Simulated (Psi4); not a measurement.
# PBE0/cc-pVTZ run of N2O (nitrous oxide)

Aim: the energy change on altering one bond length of N2O (nitrous oxide) at PBE0/cc-pVTZ, from 2 runs. 

Program for the calculation: Psi4 1.11.

8 further runs of the same task are left out: 6 that didn't finish, 2 set aside as unsound or not needed.

**What was measured.**

NIST CCCBDB quotes, for the gas: dipole moment 0.17 D.

The runs below are set against these values where they give the same quantity.

### 1 The system as given

N2O: 3 atoms, total charge 0, spin state singlet. SMILES: `N#[N+][O-]`. The shape is that of a PBE0-D4/def2-TZVP optimisation.

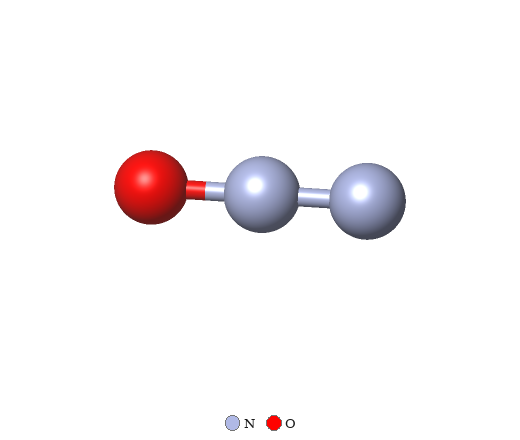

Viewed from a chosen angle; nitrogen light blue, oxygen red.

### 2 Energy and gradient at PBE0/cc-pVTZ

File calc.dat:

```
memory 1600 mb

molecule system {
  0 1
  N     -0.511700     1.001300    -0.167900
  N     -0.008400     0.016500    -0.002800
  O      0.520100    -1.017800     0.170700
  symmetry c1
  no_reorient
  no_com
}

set globals {
  puream true
  e_convergence 1e-09
  d_convergence 1e-08
  scf_type pk
  dft_radial_points 99
  dft_spherical_points 590
}

result = gradient("pbe0/cc-pVTZ")
print_variables()
```

Command:

```console
$ psi4 -n 1 calc.dat calc.out
```

calc.out:

```text
[...]
  Running in c1 symmetry.
[...]
  Nuclear repulsion =   61.347861729966482
[...]
  Multiplicity = 1
[...]
  Nalpha       = 11
  Nbeta        = 11
[...]
    Number of basis functions: 90
[...]
   @RKS iter   1:  -184.45641091756954   -1.75391e-01   5.42568e-03 ADIIS/DIIS
[...]
   @RKS iter  10:  -184.53691853971290   -2.47269e-12   8.58994e-09 DIIS
[...]
    Orbital Energies [Eh]
    ---------------------
    Doubly Occupied:
       1A    -19.307713     2A    -14.613977     3A    -14.478651
       4A     -1.286273     5A     -1.121894     6A     -0.625816
       7A     -0.588917     8A     -0.588917     9A     -0.494167
      10A     -0.358237    11A     -0.358237
[...]
  @RKS Final Energy:  -184.53691853971290
   => Energetics <=
    Nuclear Repulsion Energy =             61.3478617299664819
    One-Electron Energy =                -372.1450747719154606
    Two-Electron Energy =                 143.0388379881181891
    DFT Exchange-Correlation Energy =     -16.7785434858821247
    Empirical Dispersion Energy =           0.0000000000000000
    VV10 Nonlocal Energy =                  0.0000000000000000
    Total Energy =                       -184.5369185397129002
[...]
 Multipole Moments:
 ------------------------------------------------------------------------------------
     Multipole            Electronic (a.u.)      Nuclear  (a.u.)        Total (a.u.)
 ------------------------------------------------------------------------------------
 L = 1.  Multiply by 2.5417464519 to convert [e a0] to [Debye]
 Dipole X            :         -0.9831386            0.9828466           -0.0002920
 Dipole Y            :          1.9239833           -1.9233633            0.0006201
 Dipole Z            :         -0.3227060            0.3225762           -0.0001298
 Magnitude           :                                                    0.0006976
[...]
  -Total Gradient:
     Atom            X                  Y                   Z
    ------   -----------------  -----------------  -----------------
       1        0.000730862660    -0.001443524861     0.000249129751
       2       -0.000116501075     0.000253998485    -0.000056372402
       3       -0.000615130453     0.001191031188    -0.000193009830
[...]
```

Run time: 14 s. Hardware: 1 thread of AMD EPYC 7R43 (Zen 3), shared host; peak memory 0.73 GiB.

### 3 The distorted shape at the same level

File n2o.in:

```
memory 1600 mb

molecule {
  N     -1.145919     2.242498    -0.376106
  N     -0.642619     1.257698    -0.211006
  O      0.520100    -1.017800     0.170700
  symmetry c1
  no_reorient
  no_com
}

set {
  basis cc-pVTZ
  puream true
  e_convergence 1e-09
  d_convergence 1e-08
  scf_type pk
  dft_radial_points 99
  dft_spherical_points 590
}

e, wfn = gradient("pbe0", return_wfn=True)
oeprop(wfn, "QUADRUPOLE", "DIPOLE", "MULLIKEN_CHARGES", title="PBE0")
```

Command:

```console
$ psi4 -n 1 n2o.in n2o.out
```

n2o.out:

```text
[...]
  Running in c1 symmetry.
[...]
  Nuclear repulsion =   42.663102517428712
[...]
  Multiplicity = 1
[...]
  Nalpha       = 11
  Nbeta        = 11
[...]
    Number of basis functions: 90
[...]
   @RKS iter   1:  -184.31969444201476   -9.15285e-01   3.29336e-03 DIIS/ADIIS
[...]
   @RKS iter  10:  -184.35148245935096   -2.27374e-12   1.59417e-09 DIIS
[...]
    Orbital Energies [Eh]
    ---------------------
    Doubly Occupied:
       1A    -19.333333     2A    -14.516587     3A    -14.512390
       4A     -1.161721     5A     -0.956752     6A     -0.598808
       7A     -0.493249     8A     -0.493249     9A     -0.465727
      10A     -0.362841    11A     -0.362841
[...]
  @RKS Final Energy:  -184.35148245935096
   => Energetics <=
    Nuclear Repulsion Energy =             42.6631025174287117
    One-Electron Energy =                -335.6614460731966574
    Two-Electron Energy =                 125.2261906460876020
    DFT Exchange-Correlation Energy =     -16.5793295496705646
    Empirical Dispersion Energy =           0.0000000000000000
    VV10 Nonlocal Energy =                  0.0000000000000000
    Total Energy =                       -184.3514824593509331
[...]
  -Total Gradient:
     Atom            X                  Y                   Z
    ------   -----------------  -----------------  -----------------
       1       -0.036369595058     0.071163461594    -0.011930213055
       2        0.031444255557    -0.061524132171     0.010313147848
       3        0.004925350216    -0.009639351401     0.001617069426
[...]
 Multipole Moments:
 ------------------------------------------------------------------------------------
     Multipole            Electronic (a.u.)      Nuclear  (a.u.)        Total (a.u.)
 ------------------------------------------------------------------------------------
 L = 1.  Multiply by 2.5417464519 to convert [e a0] to [Debye]
 Dipole X            :         15.6708404          -15.7961564           -0.1253161
 Dipole Y            :        -30.6687354           30.9139768            0.2452413
 Dipole Z            :          5.1446223           -5.1857562           -0.0411339
 Magnitude           :                                                    0.2784590
 L = 2.  Multiply by 1.3450342976 to convert [e a0^2] to [Debye ang]
 Quadrupole XX       :        -62.5290959           50.8757422          -11.6533537
 Quadrupole XY       :         99.1147765          -99.5629091           -0.4481326
[...]
  Mulliken Charges: (a.u.)
   Center  Symbol    Alpha    Beta     Spin     Total
       1     N     3.48613  3.48613  0.00000  0.02773
       2     N     3.49185  3.49185  0.00000  0.01630
       3     O     4.02202  4.02202  0.00000 -0.04403
   Total alpha = 11.00000, Total beta = 11.00000, Total charge = -0.00000
    Psi4 run time: 0:00:11.69
```

Wall time 13 s (1 thread of AMD EPYC 7R43 (Zen 3), shared host); peak memory 0.68 GiB.

### 4 What came out

At PBE0/cc-pVTZ:

```
                                                         quantity          value
                                        first shape: total energy  -184.53692 Eh
                                       first shape: dipole moment         0.00 D
                                         first shape: HOMO energy       -9.75 eV
                                         first shape: LUMO energy       -0.07 eV
                                       first shape: HOMO–LUMO gap        9.68 eV
                            first shape: largest force on an atom     0.084 eV/Å
                                    distorted shape: total energy  -184.35148 Eh
                                   distorted shape: dipole moment         0.71 D
                                     distorted shape: HOMO energy       -9.87 eV
                                     distorted shape: LUMO energy       -6.76 eV
                                   distorted shape: HOMO–LUMO gap        3.12 eV
                        distorted shape: largest force on an atom     4.155 eV/Å
energy change with the N2–O3 bond stretched from 1.174 to 2.584 Å       5.046 eV
```

**Reading.** One bond (distorted shape) is far stretched, which a spin-restricted single reference describes badly; a broken-symmetry solution may lie lower. With the N2–O3 bond stretched from 1.174 to 2.584 Å the energy rises by 5.05 eV (116 kcal/mol). A restricted reference can't describe the breaking bond well at this length. The measured dipole moment is 0.17 D (NIST CCCBDB); the computed value is 0.17 D (99 %) too low.
